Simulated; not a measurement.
# CdF₂: the dielectric function

CdF₂, cubic, space group Fm3̄m (No. 225); a = 5.388 Å. The response was computed with PBE, from independent transitions between the bands, on a mesh of 12 × 12 × 12 k-points, with Gaussian lines of 0.25 eV full width.

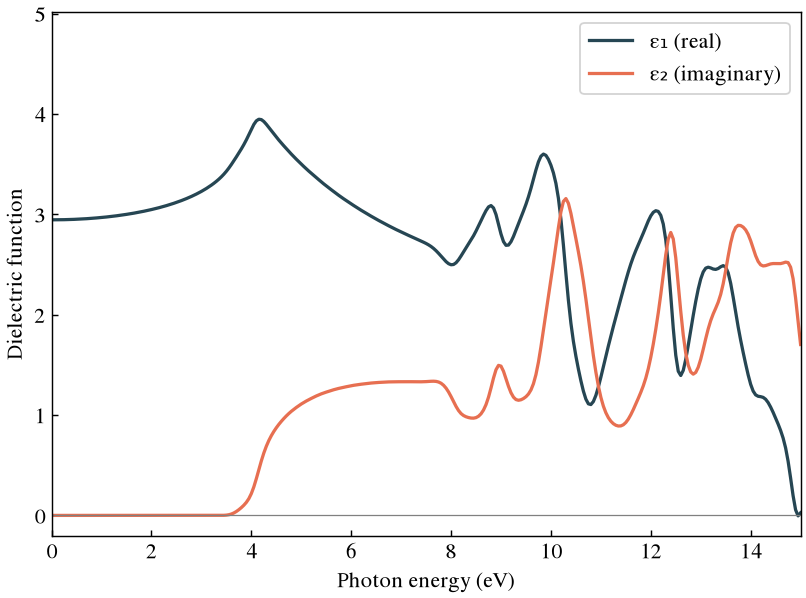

## Questions

1. What refractive index does the plot give for light well below the gap?
2. At which photon energy is ε₂ largest?

## Answers

1. √2.94 = 1.71.
2. At 10.3 eV.

Weak waves in the curves can still stem from the k-mesh. The attraction between electron and hole is left out; it would move strength to lower energies. Local fields are left out too. The smallest gap of all, 3.16 eV on the mesh, is indirect; the weak absorption that sets in there needs phonons and is missing here. PBE as a rule gives too small gaps, so direct absorption probably starts at a higher energy in the real crystal.

The run (SCF and optical response, PBE, CdF2, 3 atoms, k-mesh 7×7×7, cutoff 420 eV, dense mesh 12×12×12) took 8.5 s on 4 threads of Arm Neoverse V1, shared host.
